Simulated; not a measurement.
# TaRu: a two-dimensional strain map, part 2 of 2

Aim: for TaRu, map the energy over biaxial and axial strain.

DFT PBEsol, scalar-relativistic, plane waves, PAW. Earlier steps stand in the parts before.

## (17) p = 0.000, q = -0.015

Input file input.yaml:

```yaml
crystal:
  lattice:
    - [3.187, 0.0, 0.0]
    - [0.0, 3.187, 0.0]
    - [0.0, 0.0, 3.139195]
  atoms:
    - { symbol: Ta, position: [0.5, 0.5, 0.5] }
    - { symbol: Ru, position: [0.0, 0.0, 0.0] }
basis:
  ecutwfc: 420
kpoints:
  mp_grid: { grid: [16, 16, 16] }
hamiltonian:
  xc: pbesol
scf:
  occupations: { method: gaussian, width: 0.15 }
output:
  forces: true
  stress: true
  eigenvalues: true
```

Command:

```console
$ dft run input.yaml --threads 1 --pin off --max-ram 2560MiB --backend cpu --events-out ev --progress --plain --runs-dir out
```

Output, cut to the lines that bear on the results:

```text
[...]
SCF converged after 6 iterations
Free energy (F): -15623.514792 eV
[...]
E sigma→0 (E₀):  -15623.497361 eV
Entropy (-TS):   -0.034862 eV (-17.431 meV/atom)
Fermi energy:    21.305858 eV
[...]
--- Forces (eV/Å), atoms counted from 1 ---
  atom   1  Ta     0.00000000    -0.00000000     0.00000000
  atom   2  Ru    -0.00000000     0.00000000     0.00000000
[...]
--- Stress (GPa, compression-positive) ---
       -6.649832       0.000000       0.000000
        0.000000      -6.649832       0.000000
        0.000000       0.000000      -9.231864
  P = ⅓ Tr σ = -7.5105 GPa (-75.105 kbar)
--- Band table (eV; the first three rows and the last of 405) ---
  k-point 0: bands = ["-51.8001", "-47.2733", "-21.8017", "-21.8017", "-21.7996", "-13.6280", "-13.6280", "-13.6080", "12.4156", "15.3518", "15.3771", "18.8350", "18.9703", "18.9703", "22.1909", "22.4117", "25.3813", "25.3813", "25.4016"]
[...]
```

Wall time 15 s (1 thread of Intel Xeon Platinum 8259CL at 2.50GHz (Skylake/Cascade Lake), shared host); peak memory 0.54 GiB.

## (18) At p = 0.000, q = 0.015

Changes to input.yaml since step 17:

```diff
@@ -4,3 +4,3 @@
     - [0.0, 3.187, 0.0]
-    - [0.0, 0.0, 3.139195]
+    - [0.0, 0.0, 3.234805]
   atoms:
```

Command:

```console
$ dft run input.yaml --threads 1 --pin off --max-ram 2560MiB --backend cpu --events-out ev --progress --plain --runs-dir out
```

Output, cut to the lines that bear on the results:

```text
[...]
SCF converged after 6 iterations
Free energy (F): -15623.448695 eV
[...]
E sigma→0 (E₀):  -15623.430324 eV
Entropy (-TS):   -0.036743 eV (-18.371 meV/atom)
Fermi energy:    20.564424 eV
[...]
--- Forces (eV/Å), atoms counted from 1 ---
  atom   1  Ta     0.00000000     0.00000000     0.00000000
  atom   2  Ru     0.00000000     0.00000000     0.00000000
[...]
--- Stress (GPa, compression-positive) ---
      -15.183356       0.000000       0.000000
        0.000000     -15.183356       0.000000
        0.000000       0.000000     -12.234251
  P = ⅓ Tr σ = -14.2003 GPa (-142.003 kbar)
--- Band table (eV; the first three rows and the last of 405) ---
  k-point 0: bands = ["-52.4848", "-48.0815", "-22.4813", "-22.4813", "-22.4777", "-14.4322", "-14.4162", "-14.4162", "11.8421", "14.8588", "14.8806", "18.2389", "18.2389", "18.3610", "21.4288", "21.6344", "24.4702", "24.4899", "24.4899"]
[...]
```

Wall time 23 s (1 thread of Intel Xeon Platinum 8259CL at 2.50GHz (Skylake/Cascade Lake), shared host); peak memory 0.52 GiB.

## (19) Point p = 0.015, q = -0.030

Changes to input.yaml since step 18:

```diff
@@ -2,5 +2,5 @@
   lattice:
-    - [3.187, 0.0, 0.0]
-    - [0.0, 3.187, 0.0]
-    - [0.0, 0.0, 3.234805]
+    - [3.234805, 0.0, 0.0]
+    - [0.0, 3.234805, 0.0]
+    - [0.0, 0.0, 3.09139]
   atoms:
```

Command:

```console
$ dft run input.yaml --threads 1 --pin off --max-ram 2560MiB --backend cpu --events-out ev --progress --plain --runs-dir out
```

Output, cut to the lines that bear on the results:

```text
[...]
SCF converged after 6 iterations
Free energy (F): -15623.499267 eV
[...]
E sigma→0 (E₀):  -15623.483452 eV
Entropy (-TS):   -0.031629 eV (-15.814 meV/atom)
Fermi energy:    20.892433 eV
[...]
--- Forces (eV/Å), atoms counted from 1 ---
  atom   1  Ta     0.00000000     0.00000000     0.00000000
  atom   2  Ru    -0.00000000    -0.00000000     0.00000000
[...]
--- Stress (GPa, compression-positive) ---
      -10.202656       0.000000       0.000000
        0.000000     -10.202656       0.000000
        0.000000       0.000000     -11.965046
  P = ⅓ Tr σ = -10.7901 GPa (-107.901 kbar)
--- Band table (eV; the first three rows and the last of 405) ---
  k-point 0: bands = ["-52.1284", "-47.6718", "-22.1354", "-22.1354", "-22.1037", "-14.0362", "-14.0362", "-13.9670", "12.1369", "15.0825", "15.1705", "18.3470", "18.7676", "18.7676", "21.5836", "22.2294", "24.9383", "24.9383", "24.9889"]
[...]
```

Wall time 20 s (1 thread of Intel Xeon Platinum 8259CL at 2.50GHz (Skylake/Cascade Lake), shared host); peak memory 0.55 GiB.

## (20) At p = 0.015, q = 0.000

Changes to input.yaml since step 19:

```diff
@@ -4,3 +4,3 @@
     - [0.0, 3.234805, 0.0]
-    - [0.0, 0.0, 3.09139]
+    - [0.0, 0.0, 3.187]
   atoms:
```

Command:

```console
$ dft run input.yaml --threads 1 --pin off --max-ram 2560MiB --backend cpu --events-out ev --progress --plain --runs-dir out
```

Output, cut to the lines that bear on the results:

```text
Warning: RAYON_NUM_THREADS=1 ignored (pool sized by the plan → 1); use --threads N
[...]
[... 4 set-up lines as earlier in the session ...]
[...]
Crystal: 2 atoms, lattice volume = 33.349 Å³
[...]
--- Stress (GPa, compression-positive) ---
      -16.388926       0.000000       0.000000
        0.000000     -16.388926       0.000000
        0.000000       0.000000     -18.770975
  P = ⅓ Tr σ = -17.1829 GPa (-171.829 kbar)
--- Band table (eV; the first three rows and the last of 405) ---
  k-point 0: bands = ["-52.8171", "-48.4761", "-22.8100", "-22.8097", "-22.8097", "-14.8177", "-14.8177", "-14.8008", "11.5653", "14.6174", "14.6394", "17.8827", "18.0073", "18.0073", "21.0549", "21.2590", "24.0372", "24.0372", "24.0556"]
[...]
```

It took 13 s on 1 thread of Intel Xeon Platinum 8259CL at 2.50GHz (Skylake/Cascade Lake), shared host; peak memory 0.54 GiB.

## (21) At p = 0.015, q = 0.030

Changes to input.yaml since step 20:

```diff
@@ -4,3 +4,3 @@
     - [0.0, 3.234805, 0.0]
-    - [0.0, 0.0, 3.187]
+    - [0.0, 0.0, 3.28261]
   atoms:
```

Command:

```console
$ dft run input.yaml --threads 1 --pin off --max-ram 2560MiB --backend cpu --events-out ev --progress --plain --runs-dir out
```

Output, cut to the lines that bear on the results:

```text
[...]
SCF converged after 6 iterations
Free energy (F): -15623.275820 eV
[...]
E sigma→0 (E₀):  -15623.256151 eV
Entropy (-TS):   -0.039338 eV (-19.669 meV/atom)
Fermi energy:    19.500183 eV
[...]
--- Forces (eV/Å), atoms counted from 1 ---
  atom   1  Ta     0.00000000    -0.00000000     0.00000000
  atom   2  Ru     0.00000000     0.00000000     0.00000000
[...]
--- Stress (GPa, compression-positive) ---
      -23.393463       0.000000       0.000000
        0.000000     -23.393463       0.000000
        0.000000       0.000000     -20.760794
  P = ⅓ Tr σ = -22.5159 GPa (-225.159 kbar)
--- Band table (eV; the first three rows and the last of 405) ---
  k-point 0: bands = ["-53.4658", "-49.2453", "-23.4554", "-23.4554", "-23.4502", "-15.5822", "-15.5687", "-15.5687", "11.0304", "14.1471", "14.1662", "17.3157", "17.3157", "17.4283", "20.3316", "20.5216", "23.1753", "23.1932", "23.1932"]
[...]
```

Wall time 15 s (1 thread of Intel Xeon Platinum 8259CL at 2.50GHz (Skylake/Cascade Lake), shared host); peak memory 0.55 GiB.

## (22) At p = 0.030, q = -0.015

Changes to input.yaml since step 21:

```diff
@@ -2,5 +2,5 @@
   lattice:
-    - [3.234805, 0.0, 0.0]
-    - [0.0, 3.234805, 0.0]
-    - [0.0, 0.0, 3.28261]
+    - [3.28261, 0.0, 0.0]
+    - [0.0, 3.28261, 0.0]
+    - [0.0, 0.0, 3.139195]
   atoms:
```

Command:

```console
$ dft run input.yaml --threads 1 --pin off --max-ram 2560MiB --backend cpu --events-out ev --progress --plain --runs-dir out
```

Output, cut to the lines that bear on the results:

```text
[...]
SCF converged after 6 iterations
Free energy (F): -15623.356036 eV
[...]
E sigma→0 (E₀):  -15623.339265 eV
Entropy (-TS):   -0.033543 eV (-16.772 meV/atom)
Fermi energy:    19.813410 eV
[...]
--- Forces (eV/Å), atoms counted from 1 ---
  atom   1  Ta     0.00000000     0.00000000     0.00000000
  atom   2  Ru    -0.00000000     0.00000000     0.00000000
[...]
--- Stress (GPa, compression-positive) ---
      -19.175247       0.000000       0.000000
        0.000000     -19.175247       0.000000
        0.000000       0.000000     -21.143718
  P = ⅓ Tr σ = -19.8314 GPa (-198.314 kbar)
--- Band table (eV; the first three rows and the last of 405) ---
  k-point 0: bands = ["-53.1297", "-48.8546", "-23.1260", "-23.1260", "-23.1036", "-15.2042", "-15.2042", "-15.1448", "11.3052", "14.3622", "14.4391", "17.4236", "17.8112", "17.8112", "20.4836", "21.0807", "23.6181", "23.6181", "23.6637"]
[...]
```

Wall time 22 s (1 thread of Intel Xeon Platinum 8259CL at 2.50GHz (Skylake/Cascade Lake), shared host); peak memory 0.54 GiB.

## (23) At p = 0.030, q = 0.015

Changes to input.yaml since step 22:

```diff
@@ -4,3 +4,3 @@
     - [0.0, 3.28261, 0.0]
-    - [0.0, 0.0, 3.139195]
+    - [0.0, 0.0, 3.234805]
   atoms:
```

Command:

```console
$ dft run input.yaml --threads 1 --pin off --max-ram 2560MiB --backend cpu --events-out ev --progress --plain --runs-dir out
```

Output, cut to the lines that bear on the results:

```text
Warning: RAYON_NUM_THREADS=1 ignored (pool sized by the plan → 1); use --threads N
[...]
[... 4 set-up lines as earlier in the session ...]
[...]
Crystal: 2 atoms, lattice volume = 34.857 Å³
[...]
--- Stress (GPa, compression-positive) ---
      -24.160248       0.000000       0.000000
        0.000000     -24.160248       0.000000
        0.000000       0.000000     -26.313501
  P = ⅓ Tr σ = -24.8780 GPa (-248.780 kbar)
--- Band table (eV; the first three rows and the last of 405) ---
  k-point 0: bands = ["-53.7807", "-49.6206", "-23.7680", "-23.7655", "-23.7655", "-15.9494", "-15.9494", "-15.9349", "10.7720", "13.9169", "13.9359", "16.9788", "17.0936", "17.0936", "19.9767", "20.1654", "22.7653", "22.7653", "22.7818"]
[...]
```

Wall time 17 s (1 thread of Intel Xeon Platinum 8259CL at 2.50GHz (Skylake/Cascade Lake), shared host); peak memory 0.55 GiB.

## (24) p = -0.015, q = -0.015

Changes to input.yaml since step 23:

```diff
@@ -2,5 +2,5 @@
   lattice:
-    - [3.28261, 0.0, 0.0]
-    - [0.0, 3.28261, 0.0]
-    - [0.0, 0.0, 3.234805]
+    - [3.139195, 0.0, 0.0]
+    - [0.0, 3.139195, 0.0]
+    - [0.0, 0.0, 3.139195]
   atoms:
```

Command:

```console
$ dft run input.yaml --threads 1 --pin off --max-ram 2560MiB --backend cpu --events-out ev --progress --plain --runs-dir out
```

Output, cut to the lines that bear on the results:

```text
[...]
SCF converged after 6 iterations
Free energy (F): -15623.534189 eV
[...]
E sigma→0 (E₀):  -15623.516898 eV
Entropy (-TS):   -0.034581 eV (-17.290 meV/atom)
Fermi energy:    22.080494 eV
[...]
--- Forces (eV/Å), atoms counted from 1 ---
  atom   1  Ta     0.00000000     0.00000000     0.00000000
  atom   2  Ru    -0.00000000    -0.00000000    -0.00000000
[...]
--- Stress (GPa, compression-positive) ---
        0.200988      -0.000000       0.000000
        0.000000       0.200988       0.000000
        0.000000      -0.000000       0.200988
  P = ⅓ Tr σ = 0.2010 GPa (2.010 kbar)
--- Band table (eV; the first three rows and the last of 165) ---
  k-point 0: bands = ["-51.0927", "-46.4389", "-21.0998", "-21.0998", "-21.0998", "-12.7950", "-12.7950", "-12.7950", "13.0154", "15.8736", "15.8736", "19.5902", "19.5902", "19.5902", "23.0996", "23.0996", "26.3240", "26.3240", "26.3240"]
[...]
```

Wall time 5.8 s (1 thread of Intel Xeon Platinum 8259CL at 2.50GHz (Skylake/Cascade Lake), shared host); peak memory 0.43 GiB.

## (25) At p = -0.015, q = 0.015

Changes to input.yaml since step 24:

```diff
@@ -4,3 +4,3 @@
     - [0.0, 3.139195, 0.0]
-    - [0.0, 0.0, 3.139195]
+    - [0.0, 0.0, 3.234805]
   atoms:
@@ -20 +20,5 @@
   eigenvalues: true
+  write_density: true
+  write_potential: true
+  elf: true
+  volumetric_format: npy
```

Command:

```console
$ dft run input.yaml --threads 1 --pin off --max-ram 2560MiB --backend cpu --events-out ev --progress --plain --runs-dir out
```

Output, cut to the lines that bear on the results:

```text
[...]
SCF converged after 6 iterations
Free energy (F): -15623.524277 eV
[...]
E sigma→0 (E₀):  -15623.508421 eV
Entropy (-TS):   -0.031712 eV (-15.856 meV/atom)
Fermi energy:    21.295141 eV
[...]
--- Forces (eV/Å), atoms counted from 1 ---
  atom   1  Ta     0.00000000     0.00000000     0.00000000
  atom   2  Ru    -0.00000000     0.00000000     0.00000000
[...]
--- Stress (GPa, compression-positive) ---
       -9.328802       0.000000       0.000000
        0.000000      -9.328802       0.000000
        0.000000       0.000000      -3.815110
  P = ⅓ Tr σ = -7.4909 GPa (-74.909 kbar)
--- Band table (eV; the first three rows and the last of 405) ---
  k-point 0: bands = ["-51.7990", "-47.2693", "-21.8008", "-21.8008", "-21.7950", "-13.6407", "-13.6041", "-13.6041", "12.4200", "15.3431", "15.3918", "18.8488", "18.8488", "19.1023", "22.0842", "22.5105", "25.3691", "25.4101", "25.4101"]
[...]
```

It took 18 s on 1 thread of Intel Xeon Platinum 8259CL at 2.50GHz (Skylake/Cascade Lake), shared host; peak memory 0.53 GiB.

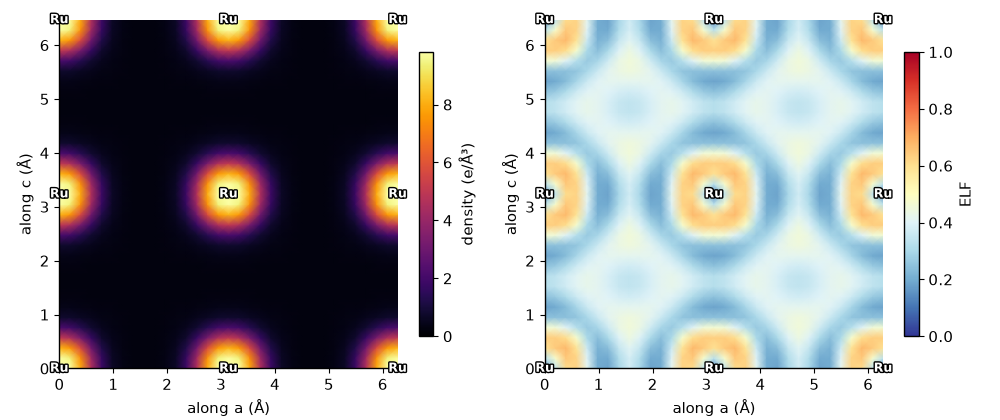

Density (left) and ELF (right) in a lattice plane of the grid's cell (edges 3.14 and 3.23 Å, at 0.000 of the third edge), which holds Ru. Only atoms in the plane are labelled. Both are smooth fields of the valence electrons: close to the nuclei they are not physical.

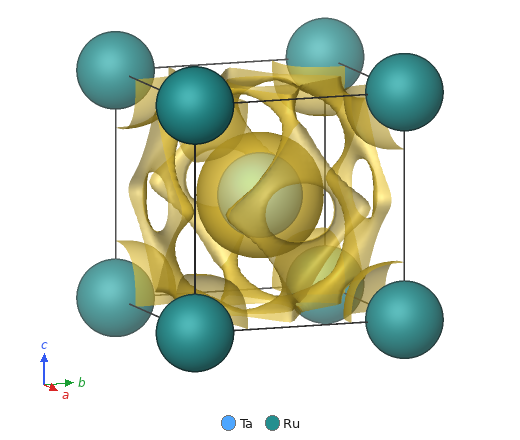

Surface of ELF = 0.40, drawn in one cell.

The highest ELF values outside the cores: 0.46 between the atoms, 1.7 Å from Ru.

## (26) At p = 0.015, q = -0.015

Input file input.yaml:

```yaml
crystal:
  lattice:
    - [3.234805, 0.0, 0.0]
    - [0.0, 3.234805, 0.0]
    - [0.0, 0.0, 3.139195]
  atoms:
    - { symbol: Ta, position: [0.5, 0.5, 0.5] }
    - { symbol: Ru, position: [0.0, 0.0, 0.0] }
basis:
  ecutwfc: 420
kpoints:
  mp_grid: { grid: [16, 16, 16] }
hamiltonian:
  xc: pbesol
scf:
  occupations: { method: gaussian, width: 0.15 }
output:
  forces: true
  stress: true
  eigenvalues: true
```

Command:

```console
$ dft run input.yaml --threads 1 --pin off --max-ram 2560MiB --backend cpu --events-out ev --progress --plain --runs-dir out
```

Output, cut to the lines that bear on the results:

```text
Warning: RAYON_NUM_THREADS=1 ignored (pool sized by the plan → 1); use --threads N
[...]
[... 4 set-up lines as earlier in the session ...]
[...]
Crystal: 2 atoms, lattice volume = 32.848 Å³
[...]
--- Stress (GPa, compression-positive) ---
      -13.145828       0.000000       0.000000
        0.000000     -13.145828       0.000000
        0.000000       0.000000     -16.157110
  P = ⅓ Tr σ = -14.1496 GPa (-141.496 kbar)
--- Band table (eV; the first three rows and the last of 405) ---
  k-point 0: bands = ["-52.4789", "-48.0787", "-22.4768", "-22.4768", "-22.4672", "-14.4310", "-14.4310", "-14.3912", "11.8463", "14.8482", "14.8992", "18.1134", "18.3778", "18.3778", "21.3192", "21.7387", "24.4799", "24.4799", "24.5154"]
[...]
```

Run time: 18 s. Hardware: 1 thread of Intel Xeon Platinum 8259CL at 2.50GHz (Skylake/Cascade Lake), shared host; peak memory 0.52 GiB.

## (27) At p = 0.015, q = 0.015

Changes to input.yaml since step 26:

```diff
@@ -4,3 +4,3 @@
     - [0.0, 3.234805, 0.0]
-    - [0.0, 0.0, 3.139195]
+    - [0.0, 0.0, 3.234805]
   atoms:
```

Command:

```console
$ dft run input.yaml --threads 1 --pin off --max-ram 2560MiB --backend cpu --events-out ev --progress --plain --runs-dir out
```

Output, cut to the lines that bear on the results:

```text
[...]
SCF converged after 6 iterations
Free energy (F): -15623.339358 eV
[...]
E sigma→0 (E₀):  -15623.319417 eV
Entropy (-TS):   -0.039883 eV (-19.942 meV/atom)
Fermi energy:    19.851555 eV
[...]
--- Forces (eV/Å), atoms counted from 1 ---
  atom   1  Ta     0.00000000    -0.00000000     0.00000000
  atom   2  Ru    -0.00000000     0.00000000     0.00000000
[...]
--- Stress (GPa, compression-positive) ---
      -19.949550       0.000000       0.000000
        0.000000     -19.949550       0.000000
        0.000000       0.000000     -19.949550
  P = ⅓ Tr σ = -19.9496 GPa (-199.496 kbar)
--- Band table (eV; the first three rows and the last of 165) ---
  k-point 0: bands = ["-53.1446", "-48.8654", "-23.1352", "-23.1352", "-23.1352", "-15.1976", "-15.1976", "-15.1976", "11.2935", "14.3898", "14.3898", "17.6544", "17.6544", "17.6544", "20.7897", "20.7897", "23.6086", "23.6086", "23.6086"]
[...]
```

Run time: 5.4 s. Hardware: 1 thread of Intel Xeon Platinum 8259CL at 2.50GHz (Skylake/Cascade Lake), shared host; peak memory 0.44 GiB.

## (28) The scan collected

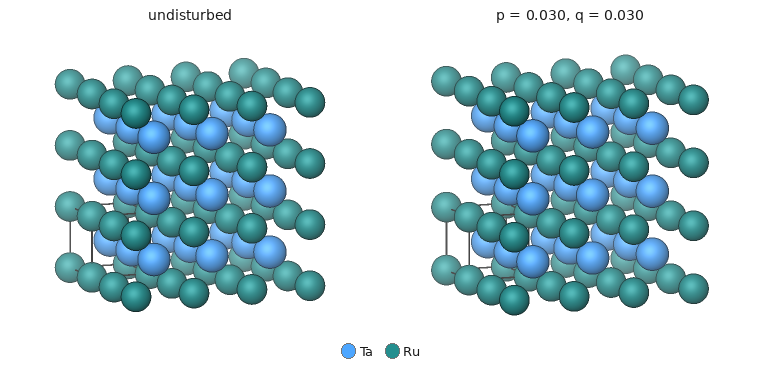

The undisturbed cell and the costliest point of the scan, at one scale, with neighbouring cells.

Energy above the undisturbed cell in meV/atom; points alike by symmetry are filled in, and a dash was not computed:

```csv
p \ q,-0.030,-0.015,0.000,0.015,0.030
-0.030,4.5,-13.7,-28.0,-37.6,-41.7
-0.015,-23.2,-25.2,-24.1,-20.2,-12.6
0.000,-27.0,-15.5,0.0,17.6,37.2
0.015,-7.7,14.4,41.9,72.3,104.0
0.030,33.3,63.9,100.7,141.7,184.7
```

Pressure in GPa:

| p \ q | -0.030 | -0.015 | 0.000 | 0.015 | 0.030 |
| --- | --- | --- | --- | --- | --- |
| -0.030 | 14.0 | 9.1 | 4.6 | 0.4 | -3.6 |
| -0.015 | 4.5 | 0.2 | -3.8 | -7.5 | -10.9 |
| 0.000 | -3.7 | -7.5 | -11.0 | -14.2 | -17.2 |
| 0.015 | -10.8 | -14.1 | -17.2 | -19.9 | -22.5 |
| 0.030 | -16.9 | -19.8 | -22.5 | -24.9 | -27.1 |

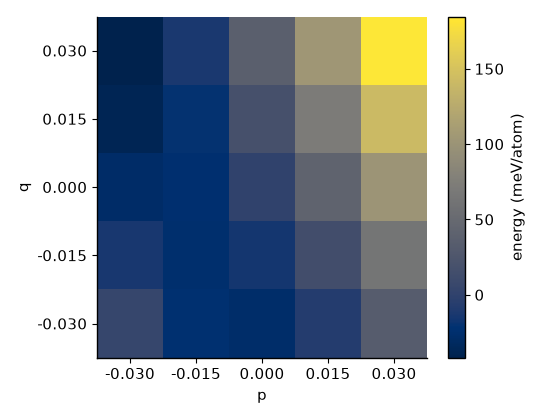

The energy map; blank cells were not computed.

## (29) Summary of results

The summary covers parts 1 to 2.

| quantity | value |
| --- | --- |
| highest point | 184.7 meV/atom at (p, q) = (0.030, 0.030) |
| lowest point away from the origin | -41.7 meV/atom at (-0.030, 0.030) |

What this shows: Of the points run, the lowest is (-0.030, 0.030), 41.7 meV/atom below the undisturbed cell, which was taken as given and not relaxed at this level. At |p| = |q| = 0.030, points where p and q have the same sign cost 94.6 meV/atom on average, those of opposite sign -4.2: stretching in the plane is cheaper with a contraction along z. Spin-orbit coupling is left out for Ta.
